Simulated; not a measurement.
## Geometry relaxation of K3F2 (part 1 of 2)

- system: K3F2 (P1, 10 atoms in the cell)
- method: DFT PBE, scalar-relativistic, plane waves, PAW, no spin polarisation

The structure was made by a generator, so it may or may not be a known phase.

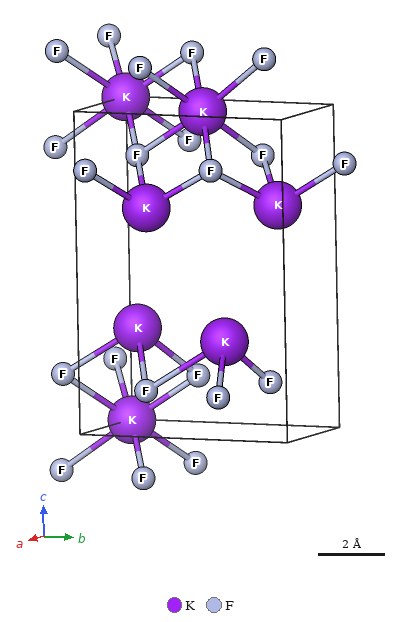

Fig. 1: The structure as given in the input (ball-and-stick view of the cell of the calculation, seen slightly off an axis; bonded neighbours outside the cell are drawn too). An atom can appear more than once, as a periodic image.

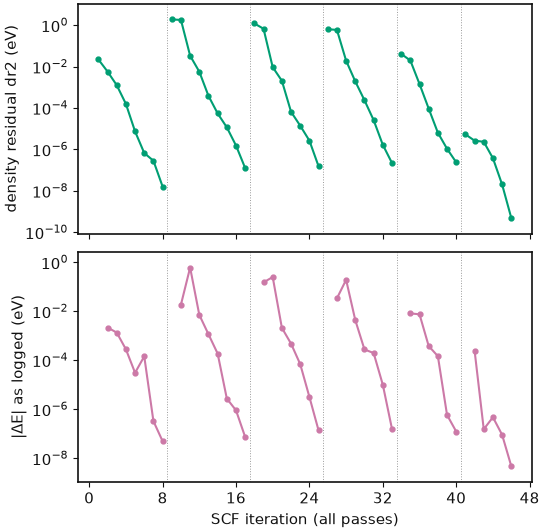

Fig. 2: Convergence of the self-consistent field: density residual dr2 and size of the energy change against the SCF iteration. The dotted lines part the SCF passes of the relaxation: geometry steps, rejected trials and re-solves on a re-selected basis. The 6 passes take 6 to 9 iterations each, 46 in all.

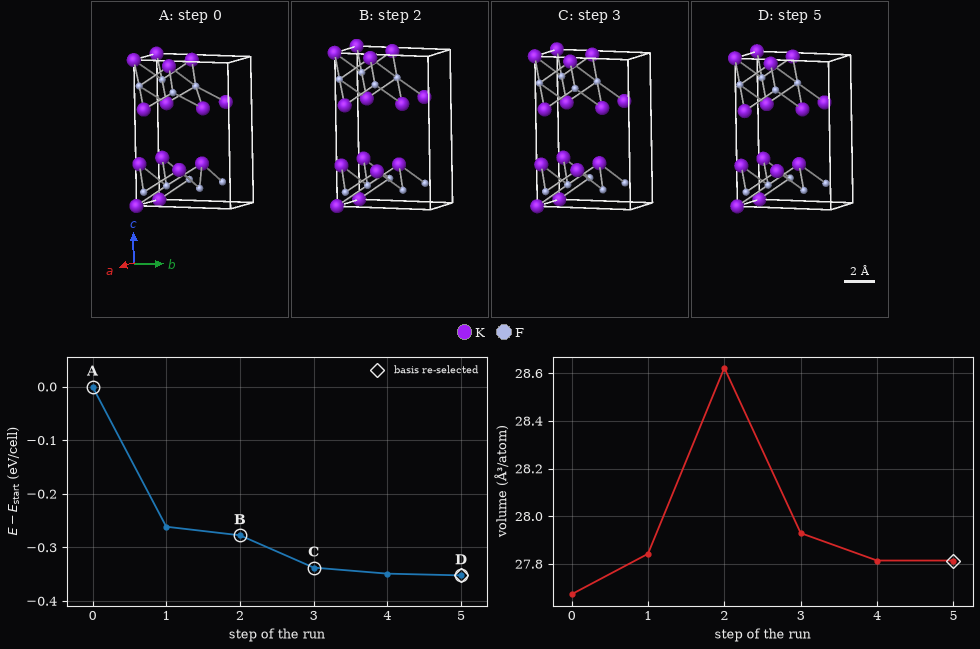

Fig. 3: Frames of the relaxation (ball-and-stick view of the cell of the calculation, repeated 2 × 1 × 1, seen slightly off an axis) above the curves, on which the letters mark them (the first geometry is step 0 here and step 1 in the log).

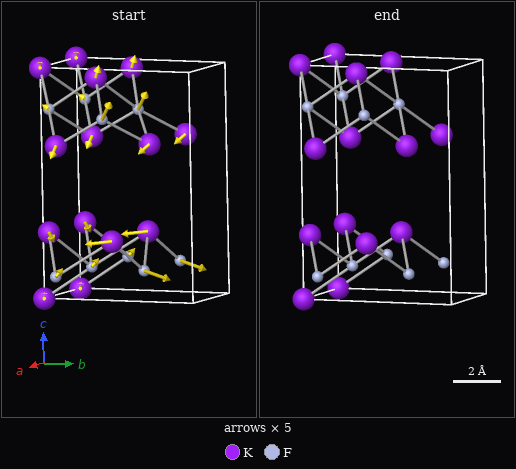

Fig. 4: Before (left) and after (right) the relaxation, at one scale (ball-and-stick view of the cell of the calculation, repeated 2 × 1 × 1, seen slightly off an axis). The yellow arrows give the displacements (without the part carried along by the change of the cell), magnified 5 times. Over 4 geometry steps the energy falls by 0.349 eV per cell of the calculation. The largest force component goes from 0.51 to 0.012 eV/Å. The pressure goes from 0.85 to 0.01 GPa. The largest moves relative to the cell, 0.27 Å, are those of F8 and F10. By element the largest moves are F 0.27 Å, K 0.24 Å. The volume changes by +0.5 %, with a 4.003 → 3.973 Å (−0.7 %), b 6.873 → 6.865 Å (−0.1 %), c 10.075 → 10.200 Å (+1.2 %), α 89.4° → 89.6°, β 87.3° → 88.6°, γ 91.6° → 90.3°. Among the contacts that change: K6–F8 2.403 → 2.756 Å, K4–F10 3.044 → 2.758 Å, K1–F10 2.477 → 2.750 Å, K6–F7 3.029 → 2.757 Å. Among the angles that change: K4–F8–K6 165.3° → 179.8°, K3–F8–K6 100.4° → 88.0°, K2–F10–K4 76.6° → 88.0°. The space group (tolerance 0.01 Å) goes from P1 (No. 1) to P-1 (No. 2). A last SCF at the same geometry on a re-selected plane-wave basis shifts the energy by −3.3 meV per cell of the calculation. (Atoms are counted from 1 in the order of the input.)

The input and output of the run follow.

## Input file
```yaml
crystal:
  lattice:
    - [4.0013386169, -0.0553427158, 0.0934739471]
    - [-0.0958563954, 6.8718983769, 0.0354413705]
    - [0.2408689081, 0.0527278474, 10.0718442915]
  atoms:
    - { symbol: K, position: [-0.0131562783, 0.3373046983, 0.7093917226] }
    - { symbol: K, position: [0.5003606759, 0.848854294, 0.7078138358] }
    - { symbol: K, position: [0.4952790502, 0.4939936857, -0.0113940953] }
    - { symbol: K, position: [1.0471446854, 1.0105422569, 0.0003008068] }
    - { symbol: K, position: [0.4970176096, 0.1601253348, 0.3101061893] }
    - { symbol: K, position: [0.9599932391, 0.6957860187, 0.3027748794] }
    - { symbol: F, position: [0.0072185208, 0.3249967457, 0.1437625927] }
    - { symbol: F, position: [0.5372437697, 0.8064037031, 0.160470986] }
    - { symbol: F, position: [0.4952227064, 0.1741089903, 0.844861452] }
    - { symbol: F, position: [0.9736760211, 0.6478842725, 0.8319116307] }
basis:
  ecutwfc: 420
kpoints:
  mp_grid: { grid: [6, 4, 2] }
hamiltonian:
  xc: pbe
scf:
  occupations: { method: gaussian, width: 0.2 }
  lower_state_search: "off"
output:
  forces: true
  stress: true
  eigenvalues: true
relax:
  adjacent_minimum: "off"
  f_tol: 0.025
  max_steps: 60
  cell: { stress_tol: 0.25 }
```

Run as:
```bash
dft run input.yaml --threads 1 --pin off --max-ram 2560MiB --backend cpu --events-out ev --progress --plain --runs-dir out
```

## Log
```
Engine: dft, x86_64-unknown-linux-gnu
Pseudopotentials: kind: paw
Pseudopotential: K, paw, valence charge 9, recommended cutoff 420 eV (normal), K.paw
Pseudopotential: F, paw, valence charge 7, recommended cutoff 420 eV (normal), F.paw
Functional definition: PBE
  parameter kappa = 0.804
  parameter beta = 0.06672455060314922
  exchange = pbe_x(kappa = kappa, mu = beta*pi^2/3)
  correlation = pbe_c(beta = beta)
Crystal: 10 atoms, lattice volume = 276.727 Å³
Basis set: ecut = 420 eV, 5417 PW (Γ), exchange–correlation on 54×96×144 points (8 copies of the dense FFT grid, shifted against one another)
Bands: 51, of which v1, the nominal top of the filled ones, is band 41 counted from 1 (40 counted from 0)
Symmetry: 1 space group operations
Space group: P1 (ITA 1), of the structure as read, at distance tolerance 6.5e-5 Å
k-points: 28 of 48 (time reversal used)
Non-local potential: K, projectors of the file, l = 0: 3, l = 1: 2, l = 2: 2
Non-local potential: F, projectors of the file, l = 0: 2, l = 1: 2, l = 2: 1
PAW form: soft (Blöchl's): semilocal exchange-correlation on the pseudo side does not see the compensation charge
PAW one-centre angular grid: K, 110 points (default); XC on 64 Gauss nodes
PAW one-centre angular grid: F, 110 points (default); XC on 64 Gauss nodes
Initial density: superposition of atomic densities (neutral atoms: chi_scale 0, normalization atom), corrected by the library's trained network
Initial wavefunctions: pseudopotential atomic-orbital guess
Functional: x = pbe(κ = 0.804, μ = 0.2195149727645171), c = pbe(β = 0.06672455060314922)
SCF iter   1: F=—  HF=-12469.848594 eV  |F-HF|=—  |Δ(HF+E_count)|=         —  Δρ=1.06e-3  dr2=2.22e-2  ethr=1.77e-3  ⟨swp⟩=9.9  Hψ=6654  notcnv=0
preconditioner: auto → LDOS  [metal: Δε(μ)=0.022 eV  Ē_g=13.765 eV  σ=0.200 eV  W_gap=0.06  n_scr=58 (ndim 8)  ℏωp=17.6 eV  f_vac=0.053  D(μ)=1.68/eV (n_scr^D=4)  β→1.0]
SCF iter   2: F=—  HF=-12469.846424 eV  |F-HF|=—  |Δ(HF+E_count)|=   2.17e-3  Δρ=1.27e-3  dr2=5.74e-3  ethr=2.71e-5  ⟨swp⟩=2.0  Hψ=2431  notcnv=0  defer=1
SCF iter   3: F=—  HF=-12469.845078 eV  |F-HF|=—  |Δ(HF+E_count)|=   1.35e-3  Δρ=6.80e-4  dr2=1.27e-3  ethr=7.00e-6  ⟨swp⟩=2.0  Hψ=2311  notcnv=0  defer=1
SCF iter   4: F=—  HF=-12469.844797 eV  |F-HF|=—  |Δ(HF+E_count)|=   2.81e-4  Δρ=2.04e-4  dr2=1.58e-4  ethr=1.55e-6  ⟨swp⟩=2.1  Hψ=2273  notcnv=0  defer=1
SCF iter   5: F=—  HF=-12469.844766 eV  |F-HF|=—  |Δ(HF+E_count)|=   3.08e-5  Δρ=3.64e-5  dr2=7.38e-6  ethr=1.93e-7  ⟨swp⟩=2.0  Hψ=2119  notcnv=0  defer=1
SCF iter   6: F=—  HF=-12469.844910 eV  |F-HF|=—  |Δ(HF+E_count)|=   1.44e-4  Δρ=1.30e-5  dr2=6.65e-7  ethr=9.00e-9  ⟨swp⟩=2.0  Hψ=2287  notcnv=0  defer=1
SCF iter   7: F=—  HF=-12469.844911 eV  |F-HF|=—  |Δ(HF+E_count)|=   3.27e-7  Δρ=1.22e-5  dr2=2.83e-7  ethr=1.22e-10  ⟨swp⟩=11.7  Hψ=6155  notcnv=0
SCF iter   8: F=-12469.844911 eV  HF=-12469.844911 eV  |F-HF|=2.59e-9  |Δ(HF+E_count)|=   4.97e-8  Δρ=2.39e-6  dr2=1.61e-8  ethr=1.22e-10  ⟨swp⟩=2.0  Hψ=4997  notcnv=0
SCF 1 converged in 8 iterations: F = -12469.844911 eV  dr2 = 1.61e-8
  greatest PAW one-centre occupation: 0.988 electrons in one spin orbital (limit 2), on the K atom at site 4 (counted from 0), in its partial waves of l = 0
relax step   1: F+E_penalty+E_count = -12469.84491069 eV  Δ(F+E_penalty+E_count) = +0.000e0 eV  max|allowed force component| = 5.150e-1 eV/Å  Δτ_max = 0.0000 Å  P = +0.847 GPa  Ω = 276.727 Å³  (8 SCF iters, dr2 threshold 1.00e-7 eV, accepted)
Crystal: 10 atoms, lattice volume = 278.423 Å³
Basis set: ecut = 420 eV, 5457 PW (Γ), exchange–correlation on 54×96×144 points (8 copies of the dense FFT grid, shifted against one another)
Initial density: handed on by an earlier stage of this run
Initial wavefunctions: those handed on with the density
iter 1 solved again at ethr=2.27e-3 eV; its pass at ethr=3.10e-3 eV (dr2=1.86e0 eV) is discarded
SCF iter   1: F=—  HF=-12470.738778 eV  |F-HF|=—  |Δ(HF+E_count)|=         —  Δρ=2.26e-2  dr2=1.90e0  ethr=2.27e-3  ⟨swp⟩=1.0  Hψ=7395  notcnv=0
preconditioner: auto → LDOS  [metal: Δε(μ)=0.206 eV  Ē_g=13.591 eV  σ=0.200 eV  W_gap=0.47  n_scr=58 (ndim 8)  ℏωp=17.5 eV  f_vac=0.053  D(μ)=1.06/eV (n_scr^D=2)  β→1.0]
SCF iter   2: F=—  HF=-12470.720035 eV  |F-HF|=—  |Δ(HF+E_count)|=   1.87e-2  Δρ=2.26e-2  dr2=1.79e0  ethr=2.27e-3  ⟨swp⟩=3.8  Hψ=4493  notcnv=0  defer=62
SCF iter   3: F=—  HF=-12470.114355 eV  |F-HF|=—  |Δ(HF+E_count)|=   6.06e-1  Δρ=4.20e-3  dr2=3.35e-2  ethr=2.19e-3  ⟨swp⟩=2.8  Hψ=2729  notcnv=0  defer=68
SCF iter   4: F=—  HF=-12470.107234 eV  |F-HF|=—  |Δ(HF+E_count)|=   7.12e-3  Δρ=1.60e-3  dr2=5.67e-3  ethr=4.09e-5  ⟨swp⟩=2.0  Hψ=2606  notcnv=0  defer=67
SCF iter   5: F=—  HF=-12470.106088 eV  |F-HF|=—  |Δ(HF+E_count)|=   1.15e-3  Δρ=3.06e-4  dr2=3.84e-4  ethr=6.91e-6  ⟨swp⟩=2.0  Hψ=2291  notcnv=0  defer=67
SCF iter   6: F=—  HF=-12470.106275 eV  |F-HF|=—  |Δ(HF+E_count)|=   1.87e-4  Δρ=8.55e-5  dr2=5.46e-5  ethr=4.68e-7  ⟨swp⟩=1.8  Hψ=1420  notcnv=0  defer=67
SCF iter   7: F=—  HF=-12470.106277 eV  |F-HF|=—  |Δ(HF+E_count)|=   2.72e-6  Δρ=6.84e-5  dr2=1.16e-5  ethr=6.65e-8  ⟨swp⟩=2.0  Hψ=2314  notcnv=0  defer=67
SCF iter   8: F=—  HF=-12470.106277 eV  |F-HF|=—  |Δ(HF+E_count)|=   9.04e-7  Δρ=2.68e-5  dr2=1.54e-6  ethr=1.41e-8  ⟨swp⟩=2.0  Hψ=2342  notcnv=0  defer=67
SCF iter   9: F=-12470.106277 eV  HF=-12470.106276 eV  |F-HF|=7.41e-8  |Δ(HF+E_count)|=   7.35e-8  Δρ=5.22e-6  dr2=1.25e-7  ethr=1.22e-9  ⟨swp⟩=13.0  Hψ=6096  notcnv=0
SCF 2 converged in 9 iterations: F = -12470.106277 eV  dr2 = 1.25e-7
relax step   2: F+E_penalty+E_count = -12470.10627650 eV  Δ(F+E_penalty+E_count) = -2.614e-1 eV  max|allowed force component| = 2.263e-1 eV/Å  Δτ_max = 0.1948 Å  P = +0.044 GPa  Ω = 278.423 Å³  energy of the carried Pulay correction = -1.811e-3 eV  (9 SCF iters, dr2 threshold 1.00e-6 eV, accepted)
Crystal: 10 atoms, lattice volume = 286.226 Å³
Basis set: ecut = 420 eV, 5597 PW (Γ), exchange–correlation on 54×96×144 points (8 copies of the dense FFT grid, shifted against one another)
iter 1 solved again at ethr=1.48e-3 eV; its pass at ethr=3.10e-3 eV (dr2=1.21e0 eV) is discarded
SCF iter   1: F=—  HF=-12470.524656 eV  |F-HF|=—  |Δ(HF+E_count)|=         —  Δρ=1.82e-2  dr2=1.21e0  ethr=1.48e-3  ⟨swp⟩=1.0  Hψ=7290  notcnv=0
preconditioner: auto → LDOS  [insulator: Δε(μ)=0.264 eV  Ē_g=13.959 eV  σ=0.200 eV  W_gap=0.65  n_scr=58 (ndim 8)  ℏωp=17.3 eV  f_vac=0.046  D(μ)=1.16/eV (n_scr^D=2)  ε∞_Penn≈2.5  β→1.0]
SCF iter   2: F=—  HF=-12470.373895 eV  |F-HF|=—  |Δ(HF+E_count)|=   1.51e-1  Δρ=1.49e-2  dr2=6.73e-1  ethr=1.48e-3  ⟨swp⟩=3.5  Hψ=3617  notcnv=0  defer=28
SCF iter   3: F=—  HF=-12470.124787 eV  |F-HF|=—  |Δ(HF+E_count)|=   2.49e-1  Δρ=2.21e-3  dr2=9.38e-3  ethr=8.20e-4  ⟨swp⟩=2.0  Hψ=2677  notcnv=0  defer=62
SCF iter   4: F=—  HF=-12470.122683 eV  |F-HF|=—  |Δ(HF+E_count)|=   2.10e-3  Δρ=1.07e-3  dr2=2.06e-3  ethr=1.14e-5  ⟨swp⟩=2.0  Hψ=2348  notcnv=0  defer=63
SCF iter   5: F=—  HF=-12470.122208 eV  |F-HF|=—  |Δ(HF+E_count)|=   4.75e-4  Δρ=1.86e-4  dr2=6.52e-5  ethr=2.51e-6  ⟨swp⟩=2.0  Hψ=2310  notcnv=0  defer=63
SCF iter   6: F=—  HF=-12470.122277 eV  |F-HF|=—  |Δ(HF+E_count)|=   6.90e-5  Δρ=4.10e-5  dr2=1.39e-5  ethr=7.95e-8  ⟨swp⟩=2.9  Hψ=2374  notcnv=0  defer=62
SCF iter   7: F=—  HF=-12470.122280 eV  |F-HF|=—  |Δ(HF+E_count)|=   3.18e-6  Δρ=2.28e-5  dr2=2.65e-6  ethr=1.70e-8  ⟨swp⟩=2.0  Hψ=2163  notcnv=0  defer=62
SCF iter   8: F=-12470.122280 eV  HF=-12470.122280 eV  |F-HF|=8.45e-8  |Δ(HF+E_count)|=   1.36e-7  Δρ=8.88e-6  dr2=1.52e-7  ethr=1.22e-9  ⟨swp⟩=12.4  Hψ=6211  notcnv=0
SCF 3 converged in 8 iterations: F = -12470.122280 eV  dr2 = 1.52e-7
relax step   3: F+E_penalty+E_count = -12470.12228024 eV  Δ(F+E_penalty+E_count) = -1.600e-2 eV  max|allowed force component| = 1.662e-1 eV/Å  Δτ_max = 0.2000 Å  P = -0.110 GPa  Ω = 286.226 Å³  energy of the carried Pulay correction = -9.997e-3 eV  (8 SCF iters, dr2 threshold 1.00e-6 eV, accepted)
Crystal: 10 atoms, lattice volume = 279.292 Å³
Basis set: ecut = 420 eV, 5475 PW (Γ), exchange–correlation on 54×96×144 points (8 copies of the dense FFT grid, shifted against one another)
iter 1 solved again at ethr=7.62e-4 eV; its pass at ethr=3.10e-3 eV (dr2=6.25e-1 eV) is discarded
SCF iter   1: F=—  HF=-12470.412499 eV  |F-HF|=—  |Δ(HF+E_count)|=         —  Δρ=1.45e-2  dr2=6.37e-1  ethr=7.62e-4  ⟨swp⟩=1.0  Hψ=7530  notcnv=0
preconditioner: auto → LDOS  [metal: Δε(μ)=0.016 eV  Ē_g=13.634 eV  σ=0.200 eV  W_gap=0.05  n_scr=58 (ndim 8)  ℏωp=17.5 eV  f_vac=0.046  D(μ)=1.74/eV (n_scr^D=4)  β→1.0]
SCF iter   2: F=—  HF=-12470.378801 eV  |F-HF|=—  |Δ(HF+E_count)|=   3.37e-2  Δρ=1.49e-2  dr2=5.92e-1  ethr=7.62e-4  ⟨swp⟩=2.9  Hψ=3030  notcnv=0  defer=6
SCF iter   3: F=—  HF=-12470.186979 eV  |F-HF|=—  |Δ(HF+E_count)|=   1.92e-1  Δρ=3.04e-3  dr2=1.93e-2  ethr=7.21e-4  ⟨swp⟩=2.0  Hψ=2694  notcnv=0  defer=39
SCF iter   4: F=—  HF=-12470.182639 eV  |F-HF|=—  |Δ(HF+E_count)|=   4.34e-3  Δρ=7.62e-4  dr2=1.92e-3  ethr=2.36e-5  ⟨swp⟩=2.0  Hψ=2560  notcnv=0  defer=31
SCF iter   5: F=—  HF=-12470.182363 eV  |F-HF|=—  |Δ(HF+E_count)|=   2.76e-4  Δρ=2.62e-4  dr2=2.37e-4  ethr=2.34e-6  ⟨swp⟩=2.0  Hψ=2260  notcnv=0  defer=31
SCF iter   6: F=—  HF=-12470.182559 eV  |F-HF|=—  |Δ(HF+E_count)|=   1.97e-4  Δρ=6.16e-5  dr2=2.59e-5  ethr=2.89e-7  ⟨swp⟩=2.0  Hψ=1707  notcnv=0  defer=30
SCF iter   7: F=—  HF=-12470.182569 eV  |F-HF|=—  |Δ(HF+E_count)|=   1.00e-5  Δρ=1.86e-5  dr2=1.66e-6  ethr=3.16e-8  ⟨swp⟩=2.8  Hψ=2237  notcnv=0  defer=30
SCF iter   8: F=-12470.182569 eV  HF=-12470.182569 eV  |F-HF|=1.34e-7  |Δ(HF+E_count)|=   1.57e-7  Δρ=9.63e-6  dr2=2.20e-7  ethr=1.22e-9  ⟨swp⟩=11.3  Hψ=6013  notcnv=0
SCF 4 converged in 8 iterations: F = -12470.182569 eV  dr2 = 2.20e-7
relax step   4: F+E_penalty+E_count = -12470.18256931 eV  Δ(F+E_penalty+E_count) = -6.029e-2 eV  max|allowed force component| = 6.047e-2 eV/Å  Δτ_max = 0.1441 Å  P = -0.109 GPa  Ω = 279.292 Å³  energy of the carried Pulay correction = -2.733e-3 eV  (8 SCF iters, dr2 threshold 1.00e-6 eV, accepted)
Crystal: 10 atoms, lattice volume = 278.141 Å³
Basis set: ecut = 420 eV, 5463 PW (Γ), exchange–correlation on 54×96×144 points (8 copies of the dense FFT grid, shifted against one another)
iter 1 solved again at ethr=5.04e-5 eV; its pass at ethr=3.10e-3 eV (dr2=4.13e-2 eV) is discarded
```

Timing: the PBE cell relaxation behind this (10 atoms in its input) took 3 min of wall time on one thread of AMD EPYC 7B13 (Zen 3), with a peak memory of 0.66 GiB. The host was shared, so the time is rough. The program was a development build.
